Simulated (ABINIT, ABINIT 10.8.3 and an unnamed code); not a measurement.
## Excitons of Mg3ZnO4 (Pm-3m): kernels and approximations

Aim: the absorption spectrum of Mg3ZnO4 (Pm-3m) with electron-hole interaction, and what each part of the kernel does.

Main program and level: ABINIT 10.8.3 and the unnamed code; PBEsol and many-body steps on it, plane waves.

## 1. The starting structure

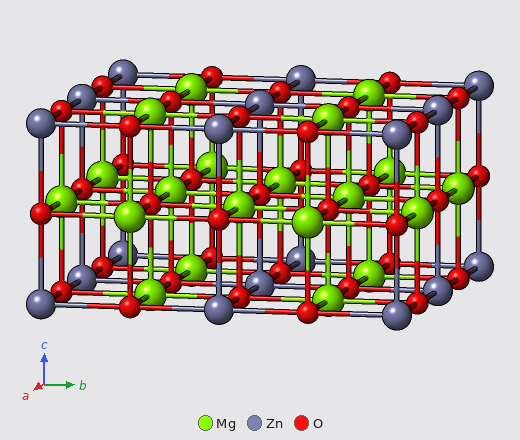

The cell as given, slightly off an axis (magnesium green, zinc blue, oxygen red). 2×2×1 cells are drawn. Some periodic images of atoms are drawn too.

The cell and positions are those that the Materials Project relaxed with its own functionals (PBE, PBE+U or r2SCAN), kept fixed.

## 2. Empty states on the mesh, 2×2×2 mesh, 81 bands

This step: ABINIT 10.8.3; DFT, PBEsol, plane waves, norm-conserving pseudopotentials.

The sums over transitions need many empty states on a uniform mesh; this step solves for them.

run.abi reads:

```
acell 3*1.0 Angstrom
rprim 
  4.280077750000 0.000000000000 0.000000000000
  0.000000000000 4.280077750000 0.000000000000
  0.000000000000 0.000000000000 4.280077750000
ntypat 3
znucl 12 30 8
natom 8
typat 1 1 1 2 3 3 3 3
xred 
  0.000000000000 0.500000000000 0.500000000000
  0.500000000000 0.000000000000 0.500000000000
  0.500000000000 0.500000000000 0.000000000000
  0.000000000000 0.000000000000 0.000000000000
  0.500000000000 0.000000000000 0.000000000000
  0.500000000000 0.500000000000 0.500000000000
  0.000000000000 0.000000000000 0.500000000000
  0.000000000000 0.500000000000 0.000000000000
pp_dirpath "pseudos"
pseudos "Mg.upf, Zn.upf, O.upf"
ecut 38
ngkpt 2 2 2
nshiftk 1
shiftk 0 0 0
kptopt 1
chksymbreak 0
iscf -2
irdden 1
istwfk *1
nband 81
nbdbuf 6
tolwfr 1e-09
nstep 60
prtvol 0
indata_prefix "in"
outdata_prefix "out"
tmpdata_prefix "tmp"
```

The run is started by

```sh
$ OMP_NUM_THREADS=1 mpirun -n 4 abinit run.abi > log
```

Numbers of over 12 decimals in the logs are rounded to 6 here.

Output:

```text
.Version 10.8.3 of ABINIT. v10.8.2 released Aug 2026.

 Symmetries : space group Pm -3 m (#221); Bravais cP (primitive cubic)
[... echo of the input left out ...]
== DATASET  1 ==================================================================
-   mpi_nproc: 4, omp_nthreads: 1 (-1 if OMP is not activated)

--- !DatasetInfo
iteration_state: {dtset: 1, }
dimensions: {natom: 8, nkpt: 4, mband: 81, nsppol: 1, nspinor: 1, nspden: 1, mpw: 5912, }
cutoff_energies: {ecut:  38.0, pawecutdg:  -1.0, }
[...]
1.08824    1.13711    1.24706    1.24706    1.27449    1.27449    1.27449    1.33843
   1.33843    1.33843    1.37600    1.37600    1.37600    1.49190    1.49944    1.50062
   1.50520
 prteigrs : prtvol=0 or 1, do not print more k-points.

== END DATASET(S) ==============================================================
================================================================================

 -outvars: echo values of variables after computation  --------
            nband          81
             nkpt           4
          spgroup         221
 [... the other variables as echoed above ...]

 Calculation completed.
```

Elapsed: 17 s, on 4 MPI ranks of Arm Neoverse V1, shared host; peak memory 0.32 GiB; 68 s of CPU time.

This step gave:

| Quantity | Value |
| --- | --- |
| gap | 2.095 eV |
| k of the valence top | 0.5, 0.5, 0.5 |
| k of the conduction bottom | 0, 0, 0 |
| least direct gap | 3.092 eV |
| k points computed | 4 |
| lowest point of the top converged band, above the valence top | 28.87 eV |

On this mesh the gap is 2.095 eV.

The density comes from a self-consistent run that is not shown.

## 3. Screening, 2×2×2 mesh, 75 bands, screening to 98 eV

The RPA dielectric matrix is built and inverted for each q.

This step: RPA screening on PBEsol, plane waves, norm-conserving pseudopotentials.

run.abi, as its differences from that of step 2:

```diff
@@ -26,10 +26,11 @@
 chksymbreak 0
-iscf -2
-irdden 1
 istwfk *1
-nband 81
-nbdbuf 6
-tolwfr 1e-09
-nstep 60
-prtvol 0
+occopt 1
+irdwfk 1
+optdriver 3
+nband 75
+ecuteps 3.6
+inclvkb 2
+awtr 1
+symchi 1
 indata_prefix "in"
```

Output:

```text
.Version 10.8.3 of ABINIT. v10.8.2 released Aug 2026.

 Symmetries : space group Pm -3 m (#221); Bravais cP (primitive cubic)
[... echo of the input left out ...]
== DATASET  1 ==================================================================
-   mpi_nproc: 4, omp_nthreads: 1 (-1 if OMP is not activated)

--- !DatasetInfo
iteration_state: {dtset: 1, }
dimensions: {natom: 8, nkpt: 4, mband: 75, nsppol: 1, nspinor: 1, nspden: 1, mpw: 5912, }
cutoff_energies: {ecut:  38.0, pawecutdg:  -1.0, }
[...]
--------------------------------------------------------------------------------
[... chi0 elements left out ...]
 For q-point:  0.000010 0.000020 0.000030
  dielectric constant =   4.4220
  dielectric constant without local fields =   4.6149

  Average fulfillment of the sum rule on Im[epsilon] for q-point    1 :     20.05  [%]
[... wings left out ...]
  q-point number  2        q = ( 0.500000, 0.000000, 0.000000) [r.l.u.]
--------------------------------------------------------------------------------
[... chi0 elements left out ...]
  Average fulfillment of the sum rule on Im[epsilon] for q-point    2 :     25.94  [%]

 [... 2 further q-points ...]
```

The job ended after 14 s (4 MPI ranks; peak memory 0.86 GiB).

This step gave:

```yaml
eps_infinity_with_local_fields_on_this_mesh_along_the_program_s_q_direction: 4.422
the_same_without_local_fields: 4.615
plasma_frequency: 36.07 eV
plane_waves_in_the_screening_matrix: 171
```

Local fields lower ε∞ by 4 %. On a Γ-centred mesh this coarse the value itself is usually too large, while a short band sum pulls it down.

## 4. Self-energy, 2×2×2 mesh, 75 bands, screening to 98 eV

The self-energy is evaluated for the states that the input lists, and the levels follow from it, in one-shot runs by the linearised quasiparticle equation.

This step: G0W0 on PBEsol, plane waves, norm-conserving pseudopotentials.

run.abi, as its differences from that of step 3:

```diff
@@ -29,8 +29,17 @@
 irdwfk 1
-optdriver 3
+optdriver 4
 nband 75
+gwcalctyp 0
+ecutsigx 38
+symsigma 1
+nkptgw 2
+kptgw 
+  0.5000000000 0.5000000000 0.5000000000
+  0.0000000000 0.0000000000 0.0000000000
+bdgw 
+  36 40
+  35 39
 ecuteps 3.6
-inclvkb 2
-awtr 1
-symchi 1
+irdscr 1
+ppmodel 1
 indata_prefix "in"
```

Output:

```text
.Version 10.8.3 of ABINIT. v10.8.2 released Aug 2026.

 Symmetries : space group Pm -3 m (#221); Bravais cP (primitive cubic)
[... echo of the input left out ...]
== DATASET  1 ==================================================================
-   mpi_nproc: 4, omp_nthreads: 1 (-1 if OMP is not activated)

--- !DatasetInfo
iteration_state: {dtset: 1, }
dimensions: {natom: 8, nkpt: 4, mband: 75, nsppol: 1, nspinor: 1, nspden: 1, mpw: 5912, }
cutoff_energies: {ecut:  38.0, pawecutdg:  -1.0, }
[...]
Band     E0 <VxcDFT>   SigX SigC(E0)      Z dSigC/dE  Sig(E)    E-E0       E
[...]
38   7.452 -14.463  -9.739  -2.863   0.840  -0.191 -12.900   1.563   9.015
       39  11.166 -13.026  -7.383  -3.418   0.851  -0.176 -11.133   1.893  13.059

== END DATASET(S) ==============================================================
================================================================================

 -outvars: echo values of variables after computation  --------
           etotal      0.0000000000E+00
            nband          75
             nkpt           4
          spgroup         221
 [... the other variables as echoed above ...]

 Calculation completed.
```

Run time: 5.3 s. Hardware: 4 MPI ranks; peak memory 0.75 GiB.

Numbers from this step:

| Item | Value |
| --- | --- |
| G0W0 gap on the points computed | 4.002 eV |
| starting gap on the mesh | 2.095 eV |
| k of the valence top | 0.5, 0.5, 0.5 |
| k of the conduction bottom | 0, 0, 0 |
| least direct G0W0 gap on the computed points | 4.908 eV |

The gap on the mesh goes from 2.10 eV to 4.00 eV, a correction of +1.91 eV.

The gap opens by 1.907 eV; the next steps shift the empty bands rigidly by 1.907 eV. The least direct G0W0 gap is 4.908 eV, so this shift leaves the direct transitions +0.09 eV off.

## 5. Excitons

Light makes an electron and a hole together. The Bethe-Salpeter equation adds their screened attraction and their exchange, in a window of bands around the gap.

This step: Bethe-Salpeter equation on PBEsol with a scissors shift, plane waves, norm-conserving pseudopotentials.

run.abi, as its differences from that of step 4:

```diff
@@ -29,17 +29,17 @@
 irdwfk 1
-optdriver 4
-nband 75
-gwcalctyp 0
-ecutsigx 38
-symsigma 1
-nkptgw 2
-kptgw 
-  0.5000000000 0.5000000000 0.5000000000
-  0.0000000000 0.0000000000 0.0000000000
-bdgw 
-  36 40
-  35 39
+optdriver 99
+bs_calctype 1
+mbpt_sciss 1.907 eV
+bs_loband 24
+nband 41
+bs_exchange_term 1
+bs_coulomb_term 11
+bs_coupling 0
+bs_algorithm 1
+bs_freq_mesh 0 11 0.1 eV
+zcut 0.15 eV
 ecuteps 3.6
+ecutwfn 19
+inclvkb 2
 irdscr 1
-ppmodel 1
 indata_prefix "in"
```

Output:

```text
.Version 10.8.3 of ABINIT. v10.8.2 released Aug 2026.

 Symmetries : space group Pm -3 m (#221); Bravais cP (primitive cubic)
[... echo of the input left out ...]
== DATASET  1 ==================================================================
-   mpi_nproc: 4, omp_nthreads: 1 (-1 if OMP is not activated)

--- !DatasetInfo
iteration_state: {dtset: 1, }
dimensions: {natom: 8, nkpt: 4, mband: 41, nsppol: 1, nspinor: 1, nspden: 1, mpw: 2176, }
cutoff_energies: {ecut:  19.0, pawecutdg:  -1.0, }
electrons: {nelect:   7.40000000E+01, charge:   0.00000000E+00, occopt:   1.00000000E+00, tsmear:   1.00000000E-02, }

 Exciton: Calculation of dielectric properties by solving the Bethe-Salpeter equation
 in frequency domain and reciprocal space on a transitions basis set.
 Based on a program developed by L. Reining, V. Olevano, F. Sottile,
 S. Albrecht, and G. Onida. Incorporated in ABINIT by M. Giantomassi.

.Using double precision arithmetic ; gwpc =  8

[... cell and pseudopotentials left out ...]
--------------------------------------------------------------------------------

 ==== K-mesh for the wavefunctions ====
 Number of points in the irreducible wedge :     4
[... list of points left out ...]
 Together with 48 symmetry operations and time-reversal symmetry
 yields     8 points in the full Brillouin Zone.

 ==== Q-mesh for the screening function ====
 Number of points in the irreducible wedge :     4
[... list of points left out ...]
 Together with 48 symmetry operations and time-reversal symmetry
 yields     8 points in the full Brillouin Zone.

 vcoul_init : cutoff-mode = AUXILIARY_FUNCTION
 q-points for optical limit:   1
     1)      0.000010    0.000020    0.000030
 setmesh: FFT mesh size selected  =    24x   24x   24
          total number of points  =        13824

 ==== Fundamental parameters for the solution of the Bethe-Salpeter equation: ====
 Algorithm: Direct diagonalization.
 Dimension of the v, W matrices,  npweps  = 171
 Cutoff for the wavefunctions,    npwwfn  = 2103
 Number of k-points in the IBZ,   nkibz   = 4
 Highest empty band included,     nband   = 41
 === Spin UP ===
 Number of resonant transitions          448
 Lowest occupied state                   24
 Highest occupied state                  37
 Lowest unoccupied state                 38
 Highest unoccupied state                41
 Minimum frequency [eV]           Emin    =   0.00
 Maximum frequency [eV]           Emax    =  11.00
 Frequency step [eV]              dE      =   0.10
 Lorentzian broadening [eV]       eta     =   0.15
 RPA L0 with KS energies and KS wavefunctions
 Scissors operator energy [eV] =          1.91
 Local fields effects (v term) included
 Excitonic effects (W term) included
 Full W_GG' included
 W is read from an external SCR file
 Resonant-only calculation (Hermitian case)

 Calculating epsilon_Macro(q-->0,w), along the following directions:
 q = (  1.287273  0.000000  0.000000) [r.l.u.]
 q = (  0.000000  1.287273  0.000000) [r.l.u.]
 q = (  0.000000  0.000000  1.287273) [r.l.u.]
 q = (  1.287273  0.000000  0.000000) [r.l.u.]
 q = (  0.000000  1.287273  0.000000) [r.l.u.]
 q = (  0.000000  0.000000  1.287273) [r.l.u.]
 Number of electrons calculated from density =   73.7160; Expected =   74.0000
 average of density, n =  0.139319
 r_s =    1.1966
 omega_plasma =   36.0048 [eV]

. Writing resonant excitonic Hamiltonian on file out_BSR; file size=   0.00 [Gb].
 Direct diagonalization of the resonant excitonic Hamiltonian, Matrix size= 448
. Using LAPACK sequential version.
 Excitonic eigenvalues in eV up to n=   32
   4.03522   4.03531   4.03537   5.27020   5.27027   5.27051   5.45372   5.45389
   5.45398   6.91499   6.91528   6.91557   7.00955   7.01056   7.01101   7.26919
   7.26922   7.59900   7.59900   7.60617   7.60657   7.60700   7.70579   7.70615
   7.70622   7.72854   7.72923   7.73001   7.81003   7.81040   7.81064   8.01021

 First excitonic eigenvalue=    4.04 [eV]
 Last  excitonic eigenvalue=   15.82 [eV]

 GW  direct gap       5.00  0.00 [eV]
 EXC direct gap       4.04  0.00 [eV]
 EXC binding energy   0.96  0.00 [eV]

 Excitonic eigenvalues up to the GW energy gap [eV]
  1 (  4.04  0.00)
  2 (  4.04  0.00)
  3 (  4.04  0.00)

 Macroscopic dielectric function:
 omega [eV] <KS_RPA_nlf>  <GW_RPA_nlf>  <BSE>
   0.0000   3.5215   0.0000   2.8179   0.0000   3.2955   0.0000
   0.1000   3.5229   0.0043   2.8183   0.0012   3.2964   0.0025
   0.2000   3.5271   0.0085   2.8195   0.0024   3.2989   0.0051
   0.3000   3.5342   0.0129   2.8215   0.0036   3.3031   0.0077
   0.4000   3.5442   0.0175   2.8243   0.0049   3.3091   0.0103
   0.5000   3.5573   0.0222   2.8280   0.0061   3.3168   0.0130
   0.6000   3.5736   0.0272   2.8324   0.0074   3.3263   0.0157
   0.7000   3.5933   0.0325   2.8378   0.0087   3.3377   0.0186
   0.8000   3.6166   0.0382   2.8440   0.0100   3.3510   0.0216
   0.9000   3.6439   0.0444   2.8511   0.0114   3.3664   0.0248

 Writing KS-RPA macroscopic dielectric function without local fields to file: out_RPA_NLF_MDF
 Writing GW-RPA macroscopic dielectric function without local fields to file: out_GW_NLF_MDF
 Writing EXC Macroscopic dielectric function to file: out_EXC_MDF

== END DATASET(S) ==============================================================
================================================================================

 -outvars: echo values of variables after computation  --------
           etotal      0.0000000000E+00
            nband          41
             nkpt           4
          spgroup         221
 [... the other variables as echoed above ...]

 Calculation completed.
```

Elapsed: 12 s, on 4 MPI ranks; peak memory 0.39 GiB.

Numbers from this step:

| Quantity | Value |
| --- | --- |
| direct gap of the transition levels | 4.999 eV |
| transitions in the window | 448 |
| first strong exciton (over a fiftieth of the strongest listed) | 4.035 eV |
| lowest state | 4.035 eV |
| binding of the lowest state below the direct gap | 0.9635 eV |
| Coulomb term of one mesh cell | 1.080 eV |

The binding is 0.89 times the screened Coulomb term of one mesh cell (1.08 eV), so it is not shown settled.

The lowest state lies at 4.035 eV, 0.964 eV under the direct gap.

Lines within 3 meV are set at the lowest of them, and the highest group, which the list may cut short, is left out; lines within 3 meV are set at the lowest of them, and the highest group, which the list may cut short, is left out. Lines of the exciton spectrum (strongest = 100):

```csv
position (eV),lines merged,"oscillator strength, relative"
4.035,3,100
5.270,3,0.0
5.454,3,12
6.915,3,46
```

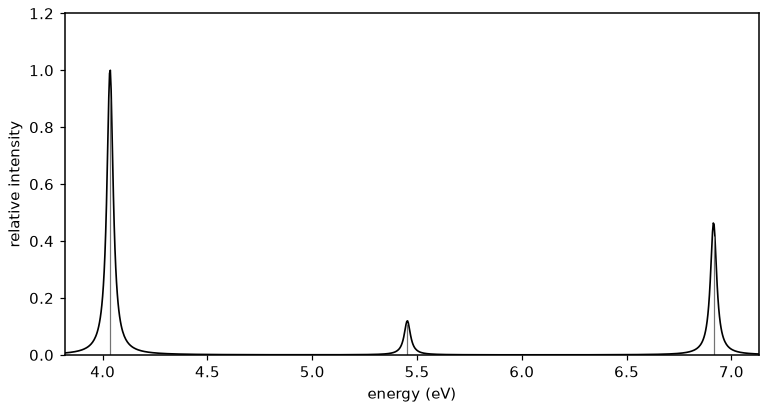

The exciton spectrum, broadened with Lorentzians of width 0.036 eV; bars mark the lines.

The ε₂ has structure finer than the step of the table below, so its rows give means over 0.5 eV, whole bins alone (the curve runs from 0 to 10.9 eV). Peaks (eV: height): BSE 4.00: 13.4, 6.90: 6.77, 8.00: 7.70, 8.60: 6.84; no electron-hole interaction 5.00: 11.4, 8.00: 4.66, 9.50: 8.50; Kohn-Sham, no shift 3.10: 11.4, 6.10: 4.62, 7.60: 8.54, 10.80: 3.11.

Mean over the three Cartesian directions of q; broadening 0.15 eV; transition window only. Limits: finite bands, cutoff and mesh; d shell near the gap, gap tends to lie low; coarse k mesh; exciton not shown settled in the k mesh. Table of ε₂ by photon energy; means over each step:

```csv
photon energy (eV),BSE,no electron-hole interaction,"Kohn-Sham, no shift"
0.5,0.0131,0.00614,0.0225
1.0,0.0284,0.0129,0.0522
1.5,0.0493,0.0210,0.104
2.0,0.0830,0.0319,0.234
2.5,0.150,0.0482,0.864
3.0,0.331,0.0757,6.56
3.5,1.35,0.132,2.03
4.0,8.49,0.292,0.531
4.5,1.91,1.28,1.08
5.0,0.664,6.92,0.389
5.5,1.28,1.32,0.525
6.0,0.504,0.565,2.81
6.5,1.32,1.04,1.39
7.0,4.17,0.357,2.89
7.5,2.36,0.698,6.12
8.0,5.62,2.95,5.44
8.5,5.76,1.34,1.93
9.0,1.86,3.37,1.87
9.5,0.624,6.43,2.14
10.0,1.17,4.88,1.52
10.5,1.42,1.63,1.56
```

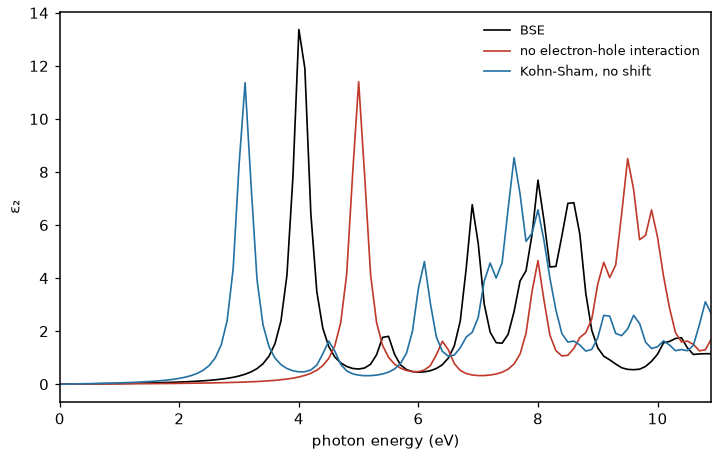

ε₂ against photon energy.

## 6. Triplet (no exchange term)

run.abi, as its differences from that of step 5:

```diff
@@ -32,5 +32,5 @@
 mbpt_sciss 1.907 eV
-bs_loband 24
-nband 41
-bs_exchange_term 1
+bs_loband 29
+nband 39
+bs_exchange_term 0
 bs_coulomb_term 11
@@ -38,3 +38,3 @@
 bs_algorithm 1
-bs_freq_mesh 0 11 0.1 eV
+bs_freq_mesh 0 9 0.05 eV
 zcut 0.15 eV
```

Output:

```text
.Version 10.8.3 of ABINIT. v10.8.2 released Aug 2026.

 Symmetries : space group Pm -3 m (#221); Bravais cP (primitive cubic)
[... echo of the input left out ...]
== DATASET  1 ==================================================================
-   mpi_nproc: 4, omp_nthreads: 1 (-1 if OMP is not activated)

--- !DatasetInfo
iteration_state: {dtset: 1, }
dimensions: {natom: 8, nkpt: 4, mband: 39, nsppol: 1, nspinor: 1, nspden: 1, mpw: 2176, }
cutoff_energies: {ecut:  19.0, pawecutdg:  -1.0, }
electrons: {nelect:   7.40000000E+01, charge:   0.00000000E+00, occopt:   1.00000000E+00, tsmear:   1.00000000E-02, }

 Exciton: Calculation of dielectric properties by solving the Bethe-Salpeter equation
 in frequency domain and reciprocal space on a transitions basis set.
 Based on a program developed by L. Reining, V. Olevano, F. Sottile,
 S. Albrecht, and G. Onida. Incorporated in ABINIT by M. Giantomassi.

.Using double precision arithmetic ; gwpc =  8

[... cell and pseudopotentials left out ...]
--------------------------------------------------------------------------------

 ==== K-mesh for the wavefunctions ====
 Number of points in the irreducible wedge :     4
[... list of points left out ...]
 Together with 48 symmetry operations and time-reversal symmetry
 yields     8 points in the full Brillouin Zone.

 ==== Q-mesh for the screening function ====
 Number of points in the irreducible wedge :     4
[... list of points left out ...]
 Together with 48 symmetry operations and time-reversal symmetry
 yields     8 points in the full Brillouin Zone.

 vcoul_init : cutoff-mode = AUXILIARY_FUNCTION
 q-points for optical limit:   1
     1)      0.000010    0.000020    0.000030
 setmesh: FFT mesh size selected  =    24x   24x   24
          total number of points  =        13824
[...]
q = (  0.000000  0.000000  1.287273) [r.l.u.]
 Number of electrons calculated from density =   73.7160; Expected =   74.0000
 average of density, n =  0.139319
 r_s =    1.1966
 omega_plasma =   36.0048 [eV]

. Writing resonant excitonic Hamiltonian on file out_BSR; file size=   0.00 [Gb].
 Direct diagonalization of the resonant excitonic Hamiltonian, Matrix size= 144
. Using LAPACK sequential version.
 Excitonic eigenvalues in eV up to n=   32
   3.99369   3.99425   3.99463   5.22019   5.22186   5.22339   5.41252   5.41613
   5.41877   6.90401   6.94806   6.98993   7.01147   7.64271   7.64272   7.69320
   7.69354   7.69482   7.70600   7.70644   7.70656   7.71663   7.71750   7.71770
   7.96202   7.98443   7.99336   8.06528   8.07785   8.08274   8.11633   8.34117

 First excitonic eigenvalue=    3.99 [eV]
 Last  excitonic eigenvalue=   11.82 [eV]

 GW  direct gap       5.00  0.00 [eV]
 EXC direct gap       3.99  0.00 [eV]
 EXC binding energy   1.01  0.00 [eV]

 Excitonic eigenvalues up to the GW energy gap [eV]
  1 (  3.99  0.00)
  2 (  3.99  0.00)
  3 (  3.99  0.00)

 Macroscopic dielectric function:
 omega [eV] <KS_RPA_nlf>  <GW_RPA_nlf>  <BSE>
   0.0000   2.9443   0.0000   2.3445   0.0000   2.7203   0.0000
   0.0500   2.9446   0.0020   2.3446   0.0005   2.7205   0.0012
   0.1000   2.9456   0.0040   2.3449   0.0011   2.7211   0.0023
[...]
0.4000   2.9657   0.0165   2.3503   0.0043   2.7327   0.0094
   0.4500   2.9715   0.0187   2.3518   0.0049   2.7360   0.0106

 Writing KS-RPA macroscopic dielectric function without local fields to file: out_RPA_NLF_MDF
 Writing GW-RPA macroscopic dielectric function without local fields to file: out_GW_NLF_MDF
 Writing EXC Macroscopic dielectric function to file: out_EXC_MDF

== END DATASET(S) ==============================================================
================================================================================

 -outvars: echo values of variables after computation  --------
           etotal      0.0000000000E+00
            nband          39
             nkpt           4
          spgroup         221
 [... the other variables as echoed above ...]

 Calculation completed.
```

Run time: 5 s. Hardware: 4 MPI ranks; peak memory 0.35 GiB.

The lowest triplet lies at 3.994 eV; without spin-orbit coupling triplets are dark, so no spectrum is read.

(Part 1 of 3 ends here.)

[Paths, hosts, dates, memory and timing lines, banners, echoed tables and standing remarks are left out of the program output.]

[Logs are printed without paths, hosts, clocks, repeated set-up lines and the standing remarks that a program may print on its own settings, such as how far it seeks lower states.]

[Runs of the session that timed out or met a known fault of the program may be left out.]

[Hosts, paths, dates, database ids (printed as entryN), source tags and the programs' standing remarks are cut or masked in the printed files.]

[G0W0 gaps are taken among the corrected bands and points alone; a level outside them can change the order at an edge.]

[Where the unnamed code stands beside ABINIT at settings called matched, ABINIT's density can come from a denser mesh and the files from another edition; pairs whose starting gaps differed by over 0.03 eV were left out, so agreement reads better than it is.]
